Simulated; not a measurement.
# C2H7FGaNO: one molecule under many settings

How do the results and run time of C2H7FGaNO respond when the settings are drawn wide?

Computed with an electronic-structure code, Gaussian basis. Level: the settings change from run to run.

## 1. The relaxed structure

The geometry comes from an earlier relaxation with PBE0-D4 in a triple-zeta def2 set; it is a stationary point, not always the lowest conformer.

SMILES `CC(F)[O][GaH][NH2]`, 13 atoms, charge 0, spin multiplicity 1.

Atoms are counted from 1 here; the program's logs count them from 0.

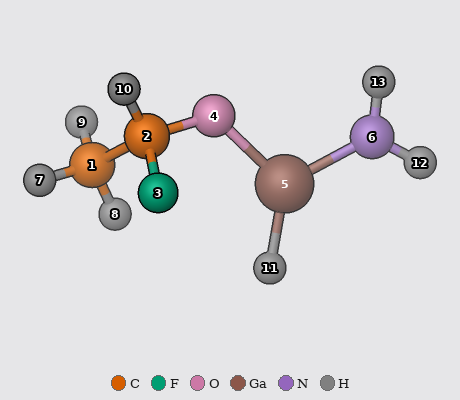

The geometry (carbon orange, fluorine teal, oxygen pink, gallium brown, nitrogen purple, hydrogen grey); atoms are numbered from 1 in the order of the file.

## 2. r2SCANh/def2-SVPD

This run has atoms shaken by 0.08 Å, D3(BJ) dispersion.

in.yaml reads:

```yaml
crystal:
  periodic: [false, false, false]
  atoms:
    - {symbol: C, position_ang: [0.309747, -2.070592, 0.271885]}
    - {symbol: C, position_ang: [1.175734, -0.817676, 0.229121]}
    - {symbol: F, position_ang: [1.671402, -0.672793, -1.055528]}
    - {symbol: O, position_ang: [0.343736, 0.203624, 0.685932]}
    - {symbol: Ga, position_ang: [-0.690674, 1.149310, -0.402850]}
    - {symbol: N, position_ang: [-1.133551, 2.616203, 0.050449]}
    - {symbol: H, position_ang: [0.815250, -2.895989, -0.034746]}
    - {symbol: H, position_ang: [-0.525629, -1.968165, -0.470304]}
    - {symbol: H, position_ang: [-0.014621, -2.387748, 1.100627]}
    - {symbol: H, position_ang: [2.159050, -0.844233, 1.129645]}
    - {symbol: H, position_ang: [-1.251402, 0.573472, -1.991137]}
    - {symbol: H, position_ang: [-1.711582, 3.485676, -0.230593]}
    - {symbol: H, position_ang: [-0.571858, 3.171923, 0.953473]}
basis:
  gaussian: {orbitals: def2-SVPD}
hamiltonian: {xc: {name: r2SCANh}, dispersion: d3bj}
output: {forces: true}
```

Started as:

```sh
$ dft run in.yaml --threads 2 --pin off --events-out ev --progress --plain --max-ram 32768MiB --backend cpu
```

Standard output (excerpt; [...] marks lines left out):

```text
Warning: the engine holds no damping parameters fitted to this dispersion correction and functional, so the run takes those fitted to r2scanh beside the three-body term, which d3bj leaves out (hamiltonian.dispersion, under Limitations)
Functional definition: r2SCANh
  name "r2SCANh"
  cite "Bursch, Neugebauer, Ehlert & Grimme, J. Chem. Phys. 156, 134105 (2022) doi:10.1063/5.0086040"
  cite "Furness, Kaplan, Ning, Perdew & Sun, J. Phys. Chem. Lett. 11, 8208 (2020) doi:10.1021/acs.jpclett.0c02405"
  cite "Furness, Kaplan, Ning, Perdew & Sun, J. Phys. Chem. Lett. 11, 9248 (2020) doi:10.1021/acs.jpclett.0c03077"
  parent r2scan
[...]
1749 factors; their error is unknown
[...]
mean field -60800.34233267 eV, -2234.3713687735 hartree, gradient 2.1e-5 eV, S^2 0.000000; 0 other end points of the search recorded, 0 dependent functions left out
[...]
reference -60800.34235009 eV, -2234.3713694135 hartree; 37, 37 occupied and 163, 163 virtual orbitals, 1749 factors
Total energy: -60800.41389751 eV, -2234.3739987327 hartree
Atom 0 at     0.309747    -2.070592     0.271885 Å, force     1.425609     3.749448    -7.142547 eV/Å
Atom 1 at     1.175734    -0.817676     0.229121 Å, force     0.426967    -0.721858     4.092715 eV/Å
Atom 2 at     1.671402    -0.672793    -1.055528 Å, force    -0.159875     0.510981     0.737939 eV/Å
Atom 3 at     0.343736     0.203624     0.685932 Å, force     1.518153     0.139869    -0.641696 eV/Å
Atom 4 at    -0.690674     1.149310    -0.402850 Å, force     0.896420    -7.701242    -5.308616 eV/Å
Atom 5 at    -1.133551     2.616203     0.050449 Å, force    -1.130723    12.864747     6.078254 eV/Å
Atom 6 at     0.815250    -2.895989    -0.034746 Å, force     2.205698    -2.693188    -1.616021 eV/Å
Atom 7 at    -0.525629    -1.968165    -0.470304 Å, force     0.479608     0.202845     0.624666 eV/Å
Atom 8 at    -0.014621    -2.387748     1.100627 Å, force    -2.956657    -1.426736     7.489714 eV/Å
Atom 9 at     2.159050    -0.844233     1.129645 Å, force    -2.529120    -0.079785    -3.081272 eV/Å
Atom 10 at    -1.251402     0.573472    -1.991137 Å, force     0.696173     0.463249     1.985842 eV/Å
Atom 11 at    -1.711582     3.485676    -0.230593 Å, force     1.034197    -2.680310    -0.074493 eV/Å
Atom 12 at    -0.571858     3.171923     0.953473 Å, force    -1.906451    -2.628023    -3.144487 eV/Å
Dipole moment:    -0.229760     0.311511     0.288804 e Å
```

Wall time 10 s (2 threads of AMD EPYC 7R13, shared host).

Largest force 14.273 eV/Å, dipole 2.32 D.

## 3. LC-wPBE/def2-SVPD

in.yaml reads:

```yaml
crystal:
  periodic: [false, false, false]
  atoms:
    - {symbol: C, position_ang: [0.289641, -2.067269, 0.179350]}
    - {symbol: C, position_ang: [1.085710, -0.788286, 0.235685]}
    - {symbol: F, position_ang: [1.603836, -0.557749, -1.051771]}
    - {symbol: O, position_ang: [0.367342, 0.297411, 0.628357]}
    - {symbol: Ga, position_ang: [-0.714919, 1.182341, -0.518066]}
    - {symbol: N, position_ang: [-1.145140, 2.780409, 0.193796]}
    - {symbol: H, position_ang: [0.918866, -2.899748, -0.139017]}
    - {symbol: H, position_ang: [-0.536524, -1.959930, -0.528073]}
    - {symbol: H, position_ang: [-0.117128, -2.285593, 1.167874]}
    - {symbol: H, position_ang: [1.963883, -0.886162, 0.886326]}
    - {symbol: H, position_ang: [-1.242454, 0.604531, -1.851033]}
    - {symbol: H, position_ang: [-1.729918, 3.462500, -0.254930]}
    - {symbol: H, position_ang: [-0.743205, 3.117534, 1.051502]}
basis:
  gaussian: {orbitals: def2-SVPD}
hamiltonian: {xc: {name: LC-wPBE}}
```

The command is unchanged.

Standard output (excerpt; [...] marks lines left out):

```text
Functional definition: LC-wPBE
  name "LC-wPBE"
  cite "Vydrov & Scuseria, J. Chem. Phys. 125, 234109 (2006) doi:10.1063/1.2409292"
  cite "Heyd & Scuseria, J. Chem. Phys. 120, 7274 (2004) doi:10.1063/1.1668634"
  cite "Ernzerhof & Perdew, J. Chem. Phys. 109, 3313 (1998) doi:10.1063/1.476928"
  cite "Perdew, Burke & Ernzerhof, Phys. Rev. Lett. 77, 3865 (1996) doi:10.1103/PhysRevLett.77.3865"
  parent pbe
[...]
1746 factors; their error is unknown
773 factors; integrals over basis functions are off by at most 3.3e-5 eV
[...]
mean field -60797.82757856 eV, -2234.2789532643 hartree, gradient 4.7e-5 eV, S^2 0.000000; 0 other end points of the search recorded, 0 dependent functions left out
reference -60797.82757857 eV, -2234.2789532646 hartree; 37, 37 occupied and 163, 163 virtual orbitals, 1746 factors
Total energy: -60797.82757857 eV, -2234.2789532646 hartree
```

It took 4.3 s on 2 threads of AMD EPYC 7R13, shared host.

## 4. wPBEh/cc-pVDZ

Set apart from the defaults: high accuracy.

Changes to in.yaml since step 3:

```diff
@@ -17,3 +17,5 @@
 basis:
-  gaussian: {orbitals: def2-SVPD}
-hamiltonian: {xc: {name: LC-wPBE}}
+  gaussian: {orbitals: cc-pVDZ}
+hamiltonian: {xc: {name: wPBEh}}
+accuracy: high
+output: {forces: true}
```

The command is unchanged.

Standard output (excerpt; [...] marks lines left out):

```text
Functional definition: wPBEh
  name "wPBEh"
  cite "Heyd, Scuseria & Ernzerhof, J. Chem. Phys. 118, 8207 (2003) doi:10.1063/1.1564060"
  cite "Krukau, Vydrov, Izmaylov & Scuseria, J. Chem. Phys. 125, 224106 (2006) doi:10.1063/1.2404663"
  cite "Heyd & Scuseria, J. Chem. Phys. 120, 7274 (2004) doi:10.1063/1.1668634"
  cite "Ernzerhof & Perdew, J. Chem. Phys. 109, 3313 (1998) doi:10.1063/1.476928"
  cite "Perdew, Burke & Ernzerhof, Phys. Rev. Lett. 77, 3865 (1996) doi:10.1103/PhysRevLett.77.3865"
  parent pbe
[...]
3167 factors; integrals over basis functions are off by at most 4.6e-9 eV
122 factors; integrals over basis functions are off by at most 2.1e-9 eV
[...]
mean field -60805.54694703 eV, -2234.5626348232 hartree, gradient 3.0e-8 eV, S^2 0.000000; 0 other end points of the search recorded, 0 dependent functions left out
[...]
Atom 3 at     0.367342     0.297411     0.628357 Å, force     0.087757     0.016460     0.367173 eV/Å
Atom 4 at    -0.714919     1.182341    -0.518066 Å, force    -0.128787     0.080660    -0.292730 eV/Å
Atom 5 at    -1.145140     2.780409     0.193796 Å, force     0.036191    -0.301214    -0.110022 eV/Å
Atom 6 at     0.918866    -2.899748    -0.139017 Å, force     0.159469    -0.228065    -0.090570 eV/Å
Atom 7 at    -0.536524    -1.959930    -0.528073 Å, force    -0.226893     0.023058    -0.180051 eV/Å
Atom 8 at    -0.117128    -2.285593     1.167874 Å, force    -0.121521    -0.070979     0.254343 eV/Å
Atom 9 at     1.963883    -0.886162     0.886326 Å, force     0.208097    -0.016946     0.192912 eV/Å
Atom 10 at    -1.242454     0.604531    -1.851033 Å, force    -0.032746     0.002259    -0.040100 eV/Å
Atom 11 at    -1.729918     3.462500    -0.254930 Å, force    -0.198303     0.246531    -0.142765 eV/Å
Atom 12 at    -0.743205     3.117534     1.051502 Å, force     0.130266     0.137493     0.299752 eV/Å
Dipole moment:    -0.280198     0.133765     0.105266 e Å
```

Wall time 12 s (2 threads of AMD EPYC 7R13, shared host).

Largest force 0.378 eV/Å, dipole 1.57 D.

## 5. SVWN5/def2-SVPD

Set apart from the defaults: charge +1, multiplicity 2, relativity set to scalar, high accuracy.

Changes to in.yaml since step 4:

```diff
@@ -17,4 +17,6 @@
 basis:
-  gaussian: {orbitals: cc-pVDZ}
-hamiltonian: {xc: {name: wPBEh}}
+  gaussian: {orbitals: def2-SVPD}
+total_charge: 1
+magnetization: {spin_polarized: true, initial_magnetization: 1}
+hamiltonian: {xc: {name: SVWN5}, pseudopotentials: {relativity: scalar}}
 accuracy: high
```

Launched as before.

Standard output (excerpt; [...] marks lines left out):

```text
Functional definition: SVWN5
  name "SVWN5"
  cite "Dirac, Proc. Camb. Phil. Soc. 26, 376 (1930) doi:10.1017/S0305004100016108"
  cite "Slater, Phys. Rev. 81, 385 (1951) doi:10.1103/PhysRev.81.385"
  cite "Vosko, Wilk & Nusair, Can. J. Phys. 58, 1200 (1980) doi:10.1139/p80-159"
[...]
4056 factors; integrals over basis functions are off by at most 4.4e-9 eV
[...]
mean field -61068.41846777 eV, -2244.2229850297 hartree, gradient 1.1e-8 eV, S^2 0.753181; 4 other end points of the search recorded, 0 dependent functions left out
[...]
reference -61068.41847354 eV, -2244.2229852419 hartree; 37, 36 occupied and 163, 164 virtual orbitals, 4056 factors
Total energy: -61068.41847354 eV, -2244.2229852419 hartree
Relativity: scalar
Atom 0 at     0.289641    -2.067269     0.179350 Å, force    -0.114759     0.042328     0.418304 eV/Å
[...]
Atom 3 at     0.367342     0.297411     0.628357 Å, force     0.186028    -0.741855     0.123255 eV/Å
Atom 4 at    -0.714919     1.182341    -0.518066 Å, force    -0.189781    -0.362854    -0.914175 eV/Å
Atom 5 at    -1.145140     2.780409     0.193796 Å, force     0.309721    -0.861338     0.010948 eV/Å
Atom 6 at     0.918866    -2.899748    -0.139017 Å, force     0.493564    -0.268445    -0.139884 eV/Å
Atom 7 at    -0.536524    -1.959930    -0.528073 Å, force    -0.372137     0.237553    -0.404747 eV/Å
Atom 8 at    -0.117128    -2.285593     1.167874 Å, force    -0.182986    -0.124250     0.519055 eV/Å
Atom 9 at     1.963883    -0.886162     0.886326 Å, force     0.656329    -0.126003     0.607187 eV/Å
Atom 10 at    -1.242454     0.604531    -1.851033 Å, force     0.213402     0.052806     0.245934 eV/Å
Atom 11 at    -1.729918     3.462500    -0.254930 Å, force    -0.714703     0.714995    -0.509851 eV/Å
Atom 12 at    -0.743205     3.117534     1.051502 Å, force     0.488309     0.458386     0.925741 eV/Å
Dipole moment:    -0.405474     0.340740     0.317909 e Å
```

Wall time 24 s (2 threads of AMD EPYC 7R13, shared host); peak memory 1.3 GiB.

Largest force 2.092 eV/Å, ⟨S²⟩ 0.753.

## 6. B2GP-PLYP/STO-3G

This run has charge +1, multiplicity 2, atoms shaken by 0.03 Å.

in.yaml reads:

```yaml
crystal:
  periodic: [false, false, false]
  atoms:
    - {symbol: C, position_ang: [0.335223, -2.031584, 0.178730]}
    - {symbol: C, position_ang: [1.094942, -0.843317, 0.241541]}
    - {symbol: F, position_ang: [1.572321, -0.522825, -1.056580]}
    - {symbol: O, position_ang: [0.367780, 0.264140, 0.620075]}
    - {symbol: Ga, position_ang: [-0.709889, 1.174317, -0.481482]}
    - {symbol: N, position_ang: [-1.160426, 2.785558, 0.176538]}
    - {symbol: H, position_ang: [0.920004, -2.898079, -0.063574]}
    - {symbol: H, position_ang: [-0.559336, -1.982670, -0.522056]}
    - {symbol: H, position_ang: [-0.062830, -2.336401, 1.183123]}
    - {symbol: H, position_ang: [1.946426, -0.857152, 0.846925]}
    - {symbol: H, position_ang: [-1.249851, 0.567681, -1.890532]}
    - {symbol: H, position_ang: [-1.692073, 3.390661, -0.221829]}
    - {symbol: H, position_ang: [-0.729510, 3.114499, 1.048742]}
basis:
  gaussian: {orbitals: STO-3G}
total_charge: 1
magnetization: {spin_polarized: true, initial_magnetization: 1}
hamiltonian: {xc: {name: B2GP-PLYP}}
```

Launched as before.

Standard output (excerpt; [...] marks lines left out):

```text
Functional definition: B2GP-PLYP
  name "B2GP-PLYP"
  cite "Karton, Tarnopolsky, Lamère, Schatz & Martin, J. Phys. Chem. A 112, 12868 (2008) doi:10.1021/jp801805p"
  cite "Becke, Phys. Rev. A 38, 3098 (1988) doi:10.1103/PhysRevA.38.3098"
  cite "Lee, Yang & Parr, Phys. Rev. B 37, 785 (1988) doi:10.1103/PhysRevB.37.785"
[...]
645 factors; integrals over basis functions are off by at most 4.9e-5 eV
[...]
mean field -60056.31830463 eV, -2207.0289900605 hartree, gradient 1.4e-7 eV, S^2 0.750874; 6 other end points of the search recorded, 0 dependent functions left out
14 core orbitals not correlated: weight in the atoms' cores, before any rotation towards them, 0.999 or more for the frozen orbitals, at most 0.000 for the correlated occupied ones
reference -60056.31841654 eV, -2207.0289941730 hartree; 23, 22 occupied and 13, 14 virtual orbitals, 645 factors
second order -9.12528774 eV of doubles, -0.00000000 eV of singles
Total energy: -60059.60352012 eV, -2207.1497195031 hartree
```

Wall time 13 s (2 threads of AMD EPYC 7R13, shared host).

⟨S²⟩ 0.751.

(Part 1 of 2 ends here.)
